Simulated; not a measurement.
# Sc2Al: which structure is lowest, part 2 of 2

2 trial structures of Sc2Al are relaxed, then compared.

DFT PBE, scalar-relativistic, plane waves, PAW. The steps go on from the part before.

### Step 7. The relaxation (candidate B)

input.yaml reads:

```yaml
crystal:
  lattice:
    - [0.0, 4.0043242156, 4.0043242156]
    - [4.0043242156, 0.0, 4.0043242156]
    - [4.0043242156, 4.0043242156, 0.0]
  atoms:
    - { symbol: Sc, position: [0.625, 0.625, 0.625] }
    - { symbol: Sc, position: [0.125, 0.625, 0.625] }
    - { symbol: Sc, position: [0.625, 0.625, 0.125] }
    - { symbol: Sc, position: [0.625, 0.125, 0.625] }
    - { symbol: Al, position: [0.0, 0.0, 0.0] }
    - { symbol: Al, position: [0.25, 0.25, 0.25] }
basis:
  ecutwfc: 420
kpoints:
  mp_grid: { grid: [8, 8, 8] }
hamiltonian:
  xc: pbe
scf:
  occupations: { method: gaussian, width: 0.1 }
output:
  forces: true
  stress: true
  eigenvalues: true
relax:
  adjacent_minimum: "off"
  f_tol: 0.01
  max_steps: 80
  cell: { stress_tol: 0.05 }
```

On the command line:

```bash
> dft run input.yaml --threads 1 --pin off --max-ram 2560MiB --backend cpu --events-out ev --progress --plain --runs-dir out
```

Output:

```text
Warning: RAYON_NUM_THREADS=1 ignored (pool sized by the plan → 1); use --threads N
Engine: dft, x86_64-unknown-linux-gnu
Pseudopotentials: kind: paw
Pseudopotential: Sc, paw, valence charge 11, recommended cutoff 420 eV (normal), Sc.paw
Pseudopotential: Al, paw, valence charge 3, recommended cutoff 420 eV (normal), Al.paw
Functional definition: PBE
  parameter kappa = 0.804
  parameter beta = 0.06672455060314922
  exchange = pbe_x(kappa = kappa, mu = beta*pi^2/3)
  correlation = pbe_c(beta = beta)
Crystal: 6 atoms, lattice volume = 128.416 Å³
Basis set: ecut = 420 eV, 2565 PW (Γ), exchange–correlation on 80×80×80 points (8 copies of the dense FFT grid, shifted against one another)
Bands: 31, of which v1, the nominal top of the filled ones, is band 25 counted from 1 (24 counted from 0)
Symmetry: 48 space group operations
Space group: Fd-3m (ITA 227), of the structure as read, at distance tolerance 5.0e-5 Å
k-points: 29 of 512
Non-local potential: Sc, projectors of the file, l = 0: 3, l = 1: 2, l = 2: 3, l = 3: 1
Non-local potential: Al, projectors of the file, l = 0: 2, l = 1: 2, l = 2: 1
PAW form: soft (Blöchl's): semilocal exchange-correlation on the pseudo side does not see the compensation charge
PAW one-centre angular grid: Sc, 590 points (default); XC on 64 Gauss nodes
PAW one-centre angular grid: Al, 110 points (default); XC on 64 Gauss nodes
Initial density: superposition of atomic densities (neutral atoms: chi_scale 0, normalization atom), corrected by the library's trained network
Initial wavefunctions: pseudopotential atomic-orbital guess
Functional: x = pbe(κ = 0.804, μ = 0.2195149727645171), c = pbe(β = 0.06672455060314922)
SCF iter   1: F=—  HF=-9616.984328 eV  |F-HF|=—  |Δ(HF+E_count)|=         —  Δρ=2.42e-3  dr2=7.12e-3  ethr=1.77e-3  ⟨swp⟩=6.1  Hψ=3973  notcnv=0
preconditioner: auto → Kerker (q_TF=auto, 2.331 Å⁻¹)  [metal: Δε(μ)=0.045 eV  Ē_g=2.969 eV  σ=0.100 eV  W_gap=0.25  n_scr=26 (ndim 8)  ℏωp=13.9 eV  f_vac=0.000  D(μ)=4.37/eV (n_scr^D=26)]
SCF iter   2: F=—  HF=-9616.984039 eV  |F-HF|=—  |Δ(HF+E_count)|=   2.89e-4  Δρ=1.55e-3  dr2=2.53e-3  ethr=1.42e-5  ⟨swp⟩=1.6  Hψ=1156  notcnv=0
SCF iter   3: F=—  HF=-9616.983989 eV  |F-HF|=—  |Δ(HF+E_count)|=   5.05e-5  Δρ=3.61e-4  dr2=3.86e-4  ethr=5.05e-6  ⟨swp⟩=3.0  Hψ=1661  notcnv=0
SCF iter   4: F=—  HF=-9616.983936 eV  |F-HF|=—  |Δ(HF+E_count)|=   5.31e-5  Δρ=1.60e-4  dr2=7.48e-5  ethr=7.73e-7  ⟨swp⟩=1.6  Hψ=941  notcnv=0
SCF iter   5: F=—  HF=-9616.983930 eV  |F-HF|=—  |Δ(HF+E_count)|=   6.34e-6  Δρ=3.39e-5  dr2=1.35e-6  ethr=1.50e-7  ⟨swp⟩=2.0  Hψ=1155  notcnv=0
SCF iter   6: F=-9616.983930 eV  HF=-9616.983930 eV  |F-HF|=5.74e-9  |Δ(HF+E_count)|=   7.08e-8  Δρ=5.98e-6  dr2=3.30e-8  ethr=2.00e-10  ⟨swp⟩=4.3  Hψ=3511  notcnv=0
SCF 1 converged in 6 iterations: F = -9616.983930 eV  dr2 = 3.30e-8
relax step   1: F+E_penalty+E_count = -9616.98392959 eV  Δ(F+E_penalty+E_count) = +0.000e0 eV  max|allowed force component| = 5.397e-18 eV/Å  Δτ_max = 0.0000 Å  P = +1.887 GPa  Ω = 128.416 Å³  (6 SCF iters, dr2 threshold 1.00e-7 eV, accepted)
Crystal: 6 atoms, lattice volume = 133.678 Å³
Basis set: ecut = 420 eV, 2637 PW (Γ), exchange–correlation on 80×80×80 points (8 copies of the dense FFT grid, shifted against one another)
Initial density: handed on by an earlier stage of this run
Initial wavefunctions: those handed on with the density
iter 1 solved again at ethr=8.40e-5 eV; its pass at ethr=3.10e-3 eV (dr2=4.20e-2 eV) is discarded
SCF iter   1: F=—  HF=-9617.017742 eV  |F-HF|=—  |Δ(HF+E_count)|=         —  Δρ=2.78e-3  dr2=4.15e-2  ethr=8.40e-5  ⟨swp⟩=1.0  Hψ=4668  notcnv=0
preconditioner: auto → Kerker (q_TF=auto, 2.316 Å⁻¹)  [metal: Δε(μ)=0.080 eV  Ē_g=2.926 eV  σ=0.100 eV  W_gap=0.41  n_scr=26 (ndim 8)  ℏωp=13.6 eV  f_vac=0.000  D(μ)=4.00/eV (n_scr^D=26)]
SCF iter   2: F=—  HF=-9617.012314 eV  |F-HF|=—  |Δ(HF+E_count)|=   5.43e-3  Δρ=1.41e-3  dr2=1.20e-2  ethr=8.30e-5  ⟨swp⟩=1.2  Hψ=904  notcnv=0
SCF iter   3: F=—  HF=-9617.010006 eV  |F-HF|=—  |Δ(HF+E_count)|=   2.31e-3  Δρ=2.22e-4  dr2=7.42e-5  ethr=2.39e-5  ⟨swp⟩=2.0  Hψ=1158  notcnv=0
SCF iter   4: F=—  HF=-9617.010007 eV  |F-HF|=—  |Δ(HF+E_count)|=   5.92e-7  Δρ=5.40e-5  dr2=7.19e-6  ethr=1.48e-7  ⟨swp⟩=2.0  Hψ=1195  notcnv=0
iter 5 did not close the SCF: its close was put off for the readings that it lacked (scf_convergence_deferred on its scf_iter line)
SCF iter   5: F=-9617.010005 eV  HF=-9617.010005 eV  |F-HF|=1.23e-7  |Δ(HF+E_count)|=   1.59e-6  Δρ=1.09e-5  dr2=2.63e-7  ethr=1.44e-8  ⟨swp⟩=2.0  Hψ=1161  notcnv=0
SCF iter   6: F=-9617.010005 eV  HF=-9617.010005 eV  |F-HF|=3.43e-9  |Δ(HF+E_count)|=   2.25e-8  Δρ=2.01e-6  dr2=8.86e-9  ethr=5.26e-10  ⟨swp⟩=3.1  Hψ=3130  notcnv=0
SCF 2 converged in 6 iterations: F = -9617.010005 eV  dr2 = 8.86e-9
relax step   2: F+E_penalty+E_count = -9617.01000514 eV  Δ(F+E_penalty+E_count) = -2.608e-2 eV  max|allowed force component| = 2.467e-17 eV/Å  Δτ_max = 0.0000 Å  P = -0.172 GPa  Ω = 133.678 Å³  energy of the carried Pulay correction = -1.091e-3 eV  (6 SCF iters, dr2 threshold 6.00e-7 eV, accepted)
Crystal: 6 atoms, lattice volume = 133.223 Å³
iter 1 solved again at ethr=5.46e-7 eV; its pass at ethr=3.10e-3 eV (dr2=2.73e-4 eV) is discarded
SCF iter   1: F=—  HF=-9617.010388 eV  |F-HF|=—  |Δ(HF+E_count)|=         —  Δρ=2.30e-4  dr2=2.83e-4  ethr=5.46e-7  ⟨swp⟩=3.0  Hψ=4567  notcnv=0
preconditioner: auto → Kerker (q_TF=auto, 2.317 Å⁻¹)  [metal: Δε(μ)=0.062 eV  Ē_g=2.898 eV  σ=0.100 eV  W_gap=0.33  n_scr=26 (ndim 8)  ℏωp=13.6 eV  f_vac=0.000  D(μ)=4.45/eV (n_scr^D=26)]
SCF iter   2: F=—  HF=-9617.010351 eV  |F-HF|=—  |Δ(HF+E_count)|=   3.69e-5  Δρ=1.14e-4  dr2=7.65e-5  ethr=5.46e-7  ⟨swp⟩=1.2  Hψ=907  notcnv=0
SCF iter   3: F=—  HF=-9617.010352 eV  |F-HF|=—  |Δ(HF+E_count)|=   1.09e-6  Δρ=1.80e-5  dr2=9.98e-7  ethr=1.53e-7  ⟨swp⟩=2.0  Hψ=1155  notcnv=0
SCF iter   4: F=—  HF=-9617.010354 eV  |F-HF|=—  |Δ(HF+E_count)|=   2.02e-6  Δρ=5.86e-6  dr2=4.97e-8  ethr=2.00e-9  ⟨swp⟩=2.0  Hψ=1187  notcnv=0
iter 5 did not close the SCF: its close was put off for the readings that it lacked (scf_convergence_deferred on its scf_iter line)
SCF iter   5: F=-9617.010354 eV  HF=-9617.010354 eV  |F-HF|=9.28e-11  |Δ(HF+E_count)|=   9.79e-9  Δρ=9.57e-7  dr2=1.05e-9  ethr=9.94e-11  ⟨swp⟩=2.0  Hψ=1164  notcnv=0
SCF iter   6: F=-9617.010354 eV  HF=-9617.010354 eV  |F-HF|=7.28e-12  |Δ(HF+E_count)|=  9.09e-12  Δρ=1.62e-7  dr2=3.61e-11  ethr=2.11e-12  ⟨swp⟩=1.0  Hψ=2653  notcnv=0
SCF 3 converged in 6 iterations: F = -9617.010354 eV  dr2 = 3.61e-11
relax step   3: F+E_penalty+E_count = -9617.01035378 eV  Δ(F+E_penalty+E_count) = -3.486e-4 eV  max|allowed force component| = 2.679e-17 eV/Å  Δτ_max = 0.0000 Å  P = -0.008 GPa  Ω = 133.223 Å³  energy of the carried Pulay correction = -9.983e-4 eV  (6 SCF iters, dr2 threshold 7.38e-8 eV, accepted)
Initial wavefunctions: pseudopotential atomic-orbital guess (no wavefunctions were taken with the density)
iter 1 solved again at ethr=1.05e-6 eV; its pass at ethr=3.10e-3 eV (dr2=5.24e-4 eV) is discarded
SCF iter   1: F=—  HF=-9617.011385 eV  |F-HF|=—  |Δ(HF+E_count)|=         —  Δρ=4.92e-5  dr2=4.10e-7  ethr=1.05e-6  ⟨swp⟩=2.8  Hψ=5784  notcnv=0
eigensolver tolerance schedule: the retry pair's looser diagonalisation over-reported the residual by 1276.58 of it (diagonalisation noise at 0.76 of the residual, at the tolerance the schedule requests for it); recorded, not acted on — ethr = c·dr2/N_el stays at c = 1.0e-1
preconditioner: auto → Kerker (q_TF=auto, 2.317 Å⁻¹)  [metal: Δε(μ)=0.064 eV  Ē_g=2.900 eV  σ=0.100 eV  W_gap=0.34  n_scr=26 (ndim 8)  ℏωp=13.6 eV  f_vac=0.000  D(μ)=4.41/eV (n_scr^D=26)]
SCF iter   2: F=—  HF=-9617.011404 eV  |F-HF|=—  |Δ(HF+E_count)|=   1.90e-5  Δρ=2.70e-5  dr2=1.19e-7  ethr=8.21e-10  ⟨swp⟩=2.4  Hψ=1661  notcnv=0
SCF iter   3: F=—  HF=-9617.011405 eV  |F-HF|=—  |Δ(HF+E_count)|=   4.45e-7  Δρ=1.45e-6  dr2=1.18e-9  ethr=2.38e-10  ⟨swp⟩=3.0  Hψ=1700  notcnv=0
iter 4 did not close the SCF: its close was put off for the readings that it lacked (scf_convergence_deferred on its scf_iter line)
SCF iter   4: F=-9617.011405 eV  HF=-9617.011405 eV  |F-HF|=1.46e-11  |Δ(HF+E_count)|=   1.11e-9  Δρ=2.10e-7  dr2=3.95e-11  ethr=2.36e-12  ⟨swp⟩=2.0  Hψ=1136  notcnv=0
iter 5 did not close the SCF: its close was put off for the readings that it lacked (scf_convergence_deferred on its scf_iter line)
SCF iter   5: F=-9617.011405 eV  HF=-9617.011405 eV  |F-HF|=0.00e0  |Δ(HF+E_count)|=  2.18e-11  Δρ=5.19e-8  dr2=4.00e-12  ethr=1.00e-12  ⟨swp⟩=1.0  Hψ=899  notcnv=0
iter 6 did not close the SCF: its close was put off for the readings that it lacked (scf_convergence_deferred on its scf_iter line)
SCF iter   6: F=-9617.011405 eV  HF=-9617.011405 eV  |F-HF|=1.82e-12  |Δ(HF+E_count)|=    0.00e0  Δρ=8.38e-9  dr2=1.32e-13  ethr=1.00e-12  ⟨swp⟩=1.0  Hψ=899  notcnv=0
iter 7 did not close the SCF: its close was put off for the readings that it lacked (scf_convergence_deferred on its scf_iter line)
SCF iter   7: F=-9617.011405 eV  HF=-9617.011405 eV  |F-HF|=1.82e-12  |Δ(HF+E_count)|=  1.82e-12  Δρ=1.83e-9  dr2=4.42e-15  ethr=1.00e-12  ⟨swp⟩=1.0  Hψ=899  notcnv=0
SCF iter   8: F=-9617.011405 eV  HF=-9617.011405 eV  |F-HF|=0.00e0  |Δ(HF+E_count)|=  1.82e-12  Δρ=5.23e-10  dr2=5.47e-16  ethr=1.00e-12  ⟨swp⟩=1.9  Hψ=2049  notcnv=0
SCF 4 converged in 8 iterations: F = -9617.011405 eV  dr2 = 5.47e-16
relax step   4: F+E_penalty+E_count = -9617.01140458 eV  Δ(F+E_penalty+E_count) = -1.051e-3 eV  max|allowed force component| = 2.737e-17 eV/Å  Δτ_max = 0.0000 Å  P = -0.004 GPa  Ω = 133.223 Å³  stress off target by 4.31e-3 GPa  SCF on the basis re-selected at this cell (its energy is not comparable with the rows above)  (8 SCF iters)
basis re-selected at this cell: Δ(F+E_penalty+E_count) = -1.051e-3 eV, ΔP = +0.003 GPa vs the last step (what re-selecting the basis moved, of the pressure what is left beyond the Pulay correction that the steps carried, after the strain that the cell walked since its last selection, with what the two solves' SCF thresholds leave and, on support functions, any second-order correction that the steps lacked; it is no measure of the basis error at this ecutwfc). This SCF's stress stands 4.31e-3 GPa from its target on what of the cell is left free (relax.cell.stress_tol is 5.00e-2 GPa) and its largest allowed force component is 2.74e-17 eV/Å (relax.f_tol is 1.00e-2 eV/Å): within both
SCF converged after 8 iterations
Free energy (F): -9617.011405 eV
Harris-Foulkes:  -9617.011405 eV  (|F-HF|=0.00e0)
Internal energy: -9616.989347 eV  (E = F + TS)
E sigma→0 (E₀):  -9617.000376 eV
Entropy (-TS):   -0.022058 eV (-3.676 meV/atom)
Fermi energy:    8.739781 eV
--- Per-component energies (eV) ---
  E_band       = -668.601129
  E_kinetic    = 1090.768295
  E_local      = -4157.064539  (includes V_loc(G=0)·N_el)
  E_nonlocal   = 359.082776
  E_hartree    = 1543.691140
  E_xc         = -495.546993
  E_vxc        = -573.091052  (∫ρ·V_xc dr)
  E_paw        = -4759.001257  (= ΣΔE_a)
  E_vpaw       = -475.678924  (= ΣTr[D̂ρ^β])
  E_aug_tail   = 0.000034  (compensation charges beyond the density's cutoff)
  E_ewald      = -3198.918803
  E_smearing   = -0.022058  (= −TS)
  E_closure    = 0.000000  (closes the sum)
  Σ components = -9617.011405   (vs F -9617.011405, Δ=0.00e0)
--- Forces (eV/Å), atoms counted from 1 ---
  atom   1  Sc     0.00000000    -0.00000000     0.00000000
  atom   2  Sc     0.00000000    -0.00000000     0.00000000
  atom   3  Sc     0.00000000    -0.00000000    -0.00000000
  atom   4  Sc     0.00000000    -0.00000000     0.00000000
  atom   5  Al    -0.00000000    -0.00000000    -0.00000000
  atom   6  Al     0.00000000     0.00000000     0.00000000
  max |Σ_I F_I| component: 5.78e-18 eV/Å
--- Stress (GPa, compression-positive) ---
       -0.004313      -0.000000      -0.000000
       -0.000000      -0.004313      -0.000000
       -0.000000      -0.000000      -0.004313
  P = ⅓ Tr σ = -0.0043 GPa (-0.043 kbar)
--- Band table (eV; the first three rows and the last of 29) ---
  k-point 0: bands = ["-40.6897", "-40.5078", "-40.5078", "-40.5078", "-19.9651", "-19.5216", "-19.5216", "-19.5216", "-19.3862", "-19.3862", "-19.0155", "-19.0155", "-19.0155", "-18.8456", "-18.8456", "-18.8456", "1.7173", "5.9146", "6.7569", "6.7569", "6.7569", "7.0841", "7.7247", "7.7247", "7.7247", "8.9069", "8.9069", "8.9069", "9.0865", "9.0865", "11.7980"]
  k-point 1: bands = ["-40.6846", "-40.5131", "-40.5078", "-40.5078", "-19.9396", "-19.5145", "-19.5101", "-19.5101", "-19.3805", "-19.3805", "-19.0291", "-19.0291", "-19.0154", "-18.8826", "-18.8504", "-18.8504", "1.8274", "5.9402", "6.0546", "6.8113", "6.8113", "7.5392", "7.7268", "7.7268", "7.8617", "8.8719", "8.8719", "8.9516", "9.1948", "9.1948", "11.3128"]
  k-point 2: bands = ["-40.6709", "-40.5272", "-40.5078", "-40.5078", "-19.8745", "-19.4875", "-19.4843", "-19.4843", "-19.3573", "-19.3573", "-19.0714", "-19.0714", "-19.0154", "-18.9854", "-18.8602", "-18.8602", "2.1470", "5.1713", "6.0692", "6.9568", "6.9568", "7.2829", "7.7269", "7.7269", "8.5871", "8.8425", "8.8425", "9.2953", "9.4267", "9.4267", "10.6444"]
  k-point 28: bands = ["-40.5996", "-40.5996", "-40.5080", "-40.5080", "-19.5585", "-19.5585", "-19.3975", "-19.3975", "-19.2499", "-19.2499", "-19.2432", "-19.2432", "-19.0922", "-19.0922", "-18.9332", "-18.9332", "3.7691", "3.7691", "5.6530", "5.6530", "7.9088", "7.9088", "7.9720", "7.9720", "8.9016", "8.9016", "8.9524", "8.9524", "9.5954", "9.5954", "10.3699"]
--- Relaxed structure (3 steps of the walk, 3 accepted, 1 SCFs on fresh bases) ---
  F+E_penalty+E_count = -9617.01140458 eV   max|allowed force component| = 2.737e-17 eV/Å   (the final SCF, on the basis selected at the relaxed cell)
  cell:  # Å, volume = 133.2227 Å³
    - [-9.426438260856843e-34, 4.05367961217967, 4.05367961217967]
    - [4.05367961217967, -1.0318128366613568e-33, 4.05367961217967]
    - [4.05367961217967, 4.05367961217967, -1.9107645123358462e-34]
  atoms:
    - { symbol: Sc, position: [0.625, 0.625, 0.625] }
    - { symbol: Sc, position: [0.125, 0.625, 0.625] }
    - { symbol: Sc, position: [0.625, 0.625, 0.125] }
    - { symbol: Sc, position: [0.625, 0.125, 0.625] }
    - { symbol: Al, position: [-1.5016967185998502e-34, -1.8342372245418653e-34, 1.3603722223520507e-34] }
    - { symbol: Al, position: [0.25, 0.25, 0.25] }
```

Wall time 20 s (1 thread of AMD EPYC 7R43 (Zen 3), shared host); peak memory 0.49 GiB.

The steps of the relaxation:

| step | energy from step 1 (eV/cell) | largest force component (eV/Å) | pressure (GPa) | volume (Å³) |
| --- | --- | --- | --- | --- |
| 1 | 0.0000 | 0.0000 | 1.89 | 128.42 |
| 2 | -0.0261 | 0.0000 | -0.17 | 133.68 |
| 3 | -0.0264 | 0.0000 | -0.01 | 133.22 |
| 4 | -0.0275 | 0.0000 | 0.00 | 133.22 |

Step 1 is the start. Step 4 repeats the geometry before it on a plane-wave basis chosen anew for that cell, so its energy need not be comparable with the rows above.

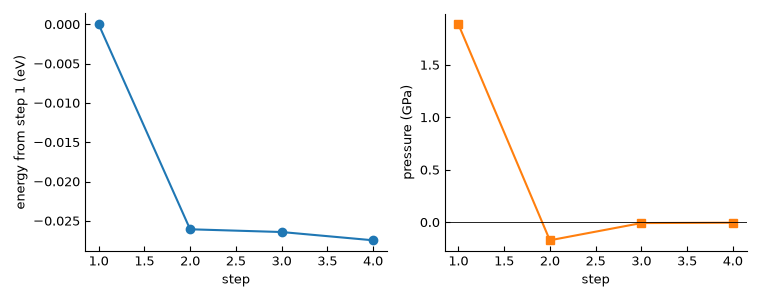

Energy and pressure along the relaxation.

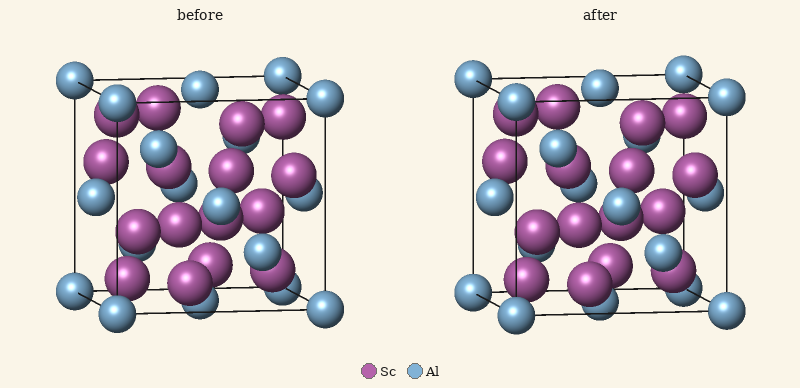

Before and after, at one scale. The change is too small to see at this scale.

Lengths and angles in the start's conventional setting:

|  | before | after | change |
| --- | --- | --- | --- |
| a (Å) | 8.009 | 8.107 | +1.2 % |
| b (Å) | 8.009 | 8.107 | +1.2 % |
| c (Å) | 8.009 | 8.107 | +1.2 % |
| volume (Å³/atom) | 21.40 | 22.20 | +3.7 % |
| shortest distance (Å) | 2.831 | 2.866 | +1.2 % |
| space group (0.01 Å) | Fd-3m | Fd-3m | same |

The run keeps the 48 symmetry operations of the start, so it could not have lowered the symmetry.

### Step 8. Changing settings: xc r2scan, mixing.algorithm msr1, mixing.beta 0.7, ecutwfc left out

input.yaml, as its differences from that of step 7:

```diff
@@ -12,4 +12,2 @@
     - { symbol: Al, position: [0.25, 0.25, 0.25] }
-basis:
-  ecutwfc: 420
 kpoints:
@@ -17,9 +15,10 @@
 hamiltonian:
-  xc: pbe
+  xc: r2scan
 scf:
   occupations: { method: gaussian, width: 0.1 }
+  mixing: { algorithm: msr1, beta: 0.7 }
 output:
   forces: true
+  eigenvalues: true
   stress: true
-  eigenvalues: true
 relax:
```

On the command line:

```bash
> dft run input.yaml --threads 1 --pin off --max-ram 2560MiB --backend cpu --events-out ev --progress --plain --runs-dir out
```

Output, shortened:

```text
Warning: RAYON_NUM_THREADS=1 ignored (pool sized by the plan → 1); use --threads N
[...]
Pseudopotentials: kind: paw
Pseudopotential: Sc, paw, valence charge 11, recommended cutoff 500 eV (meta_gga), Sc.paw
Pseudopotential: Al, paw, valence charge 3, recommended cutoff 500 eV (meta_gga), Al.paw
Functional definition: r2SCAN
[...]
Crystal: 6 atoms, lattice volume = 128.416 Å³
Basis set: ecut = 500 eV, 3287 PW (Γ), exchange–correlation on 180×180×180 points (64 copies of the dense FFT grid, shifted against one another)
Bands: 31, of which v1, the nominal top of the filled ones, is band 25 counted from 1 (24 counted from 0)
Symmetry: 48 space group operations
Space group: Fd-3m (ITA 227), of the structure as read, at distance tolerance 5.0e-5 Å
k-points: 29 of 512
[...]
       -0.000000      -0.001278      -0.000000
       -0.000000      -0.000000      -0.001278
  P = ⅓ Tr σ = -0.0013 GPa (-0.013 kbar)
--- Band table (eV; the first three rows and the last of 29) ---
[...]
--- Relaxed structure (3 steps of the walk, 3 accepted, 1 SCFs on fresh bases) ---
  F+E_penalty+E_count = -9641.83666520 eV   max|allowed force component| = 2.226e-17 eV/Å   (the final SCF, on the basis selected at the relaxed cell)
  cell:  # Å, volume = 132.4747 Å³
    - [1.146458707401508e-34, 4.046078877837291, 4.046078877837291]
    - [4.046078877837291, -3.229391063817615e-34, 4.046078877837291]
    - [4.046078877837291, 4.046078877837291, -4.375849771219123e-34]
  atoms:
    - { symbol: Sc, position: [0.625, 0.625, 0.625] }
    - { symbol: Sc, position: [0.12500000000000022, 0.625, 0.6249999999999999] }
    - { symbol: Sc, position: [0.625, 0.625, 0.12500000000000022] }
    - { symbol: Sc, position: [0.625, 0.12500000000000022, 0.6249999999999999] }
    - { symbol: Al, position: [6.577062268485737e-35, -8.836597246576129e-35, -1.8994719440063228e-35] }
    - { symbol: Al, position: [0.25, 0.25, 0.25] }
```

Run time: 40 s. Hardware: 1 thread of AMD EPYC 7R43 (Zen 3), shared host; peak memory 0.87 GiB.

```
    run     ending   energy change  pressure (GPa)  gap (eV)  force (eV/Å)  cycles  time
 step 7  converged               -             0.0      0.00          0.00       -  20 s
variant  converged  not comparable             0.0      0.00          0.00       -  40 s
```

A change of functional puts the total energy on another scale; the final volume goes from 133.22 to 132.47 Å³. The cutoff changed too. Cost: 40 s against 20 s.

### Step 9. What came out

What follows sums up all 2 parts.

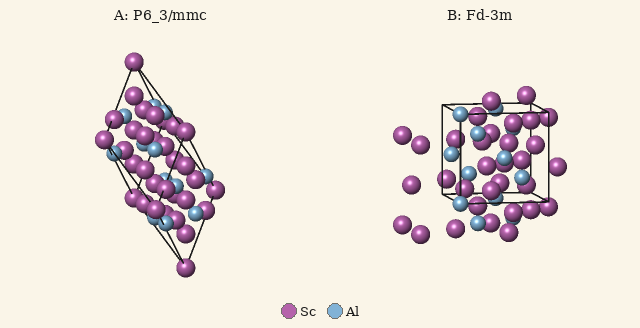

The relaxed structures, one cell each, at one scale.

Formation energies count from the elements, computed with the same settings in runs not shown here.

```
candidate                                                                start  space group at the end  atoms  volume (Å³/atom)  energy above the lowest (meV/atom)  gap on the mesh (eV)  formation energy (eV/atom)
        A  structure listed in a database for this formula (P6_3/mmc, No. 194)                P6_3/mmc      6             21.34                                 0.0                  0.00                      -0.350
        B                              cubic Laves (C15) type (Fd-3m, No. 227)                   Fd-3m      6             22.20                               558.0                  0.00                      +0.208
```

**Reading.** The lowest is A, in P6_3/mmc; B follows 558 meV/atom higher. Other structures, not tried here, may lie lower. With -0.35 eV/atom the lowest lies under the elements, which doesn't yet make it stable against other compounds of them.
